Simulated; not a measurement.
Consider NaCoO2 (R-3m).

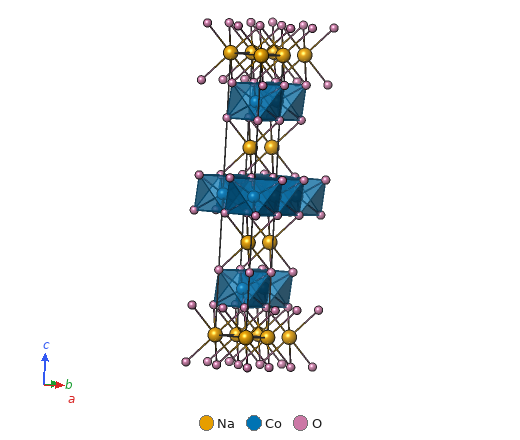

The structure (sodium orange, cobalt blue, oxygen pink). 1×2×1 conventional cells are drawn. Some periodic images of atoms are drawn too.

The structure is trigonal, space group R-3m (No. 166). The conventional cell has a = 2.881 Å, b = 2.881 Å, c = 15.440 Å, α = 90.00°, β = 90.00°, γ = 120.00°. Nearest to Na lie 6 O at 2.30 Å. Co has 6 O at 1.93 Å nearest. Nearest to O lie 3 Co at 1.93 Å and 3 Na at 2.30 Å. Farther neighbours and most contacts between anions are not listed.

```
Na Co O
1.0
     2.29228    4.32971    2.29228
     2.29228    2.29228    4.32971
     4.32971    2.29228    2.29228
Na Co O
1 1 2
Direct
  0.00000 0.00000 0.00000
  0.50000 0.50000 0.50000
  0.23059 0.23059 0.23059
  0.76941 0.76941 0.76941
```

The cell and positions are those that the Materials Project relaxed with its own functionals (PBE, PBE+U or r2SCAN), kept fixed. The program's search for lower electronic states was switched off, so nothing shows that the state found is the lowest. PAW set soft_2, made with PBE.

A constrained-RPA run (non-magnetic LDA; Co t2g, bands v3 to v1, 6×6×6 mesh, medium accuracy) builds 3 functions on bands 1.2 eV wide, with 6.0 electrons in the window. The bare on-site interaction is 20.1 eV and the bare J 0.71 eV.

Question: What U and J survive the screening?

On the Co t2g shell, U = 2.84 eV (14 % of the bare value), U′ = 1.80 eV, J = 0.49 eV.

The parent state is non-magnetic and the interaction static (zero frequency); U depends on the window and the orbitals, so it belongs to this model alone. A model of the t2g bands alone assumes low spin; where the ion is high-spin, as for many Cr, Mn, Fe and Co compounds, the eg bands are needed too.

Cost of the run (SCF and constrained RPA, LDA, NaCoO2, 4 atoms, k-mesh 10×10×10, cutoff 420 eV, screening k-mesh 6×6×6): 6.6 min of wall time on 4 threads of Arm Neoverse V2, shared host.

[Paths, hosts, dates, memory and timing lines, banners, echoed tables and standing remarks are left out of the program output.]

[Logs are printed without paths, hosts, clocks, repeated set-up lines and the standing remarks that a program may print on its own settings, such as how far it seeks lower states.]

[Runs of the session that timed out or met a known fault of the program may be left out.]

[Hosts, paths, dates, database ids (printed as entryN), source tags and the programs' standing remarks are cut or masked in the printed files.]
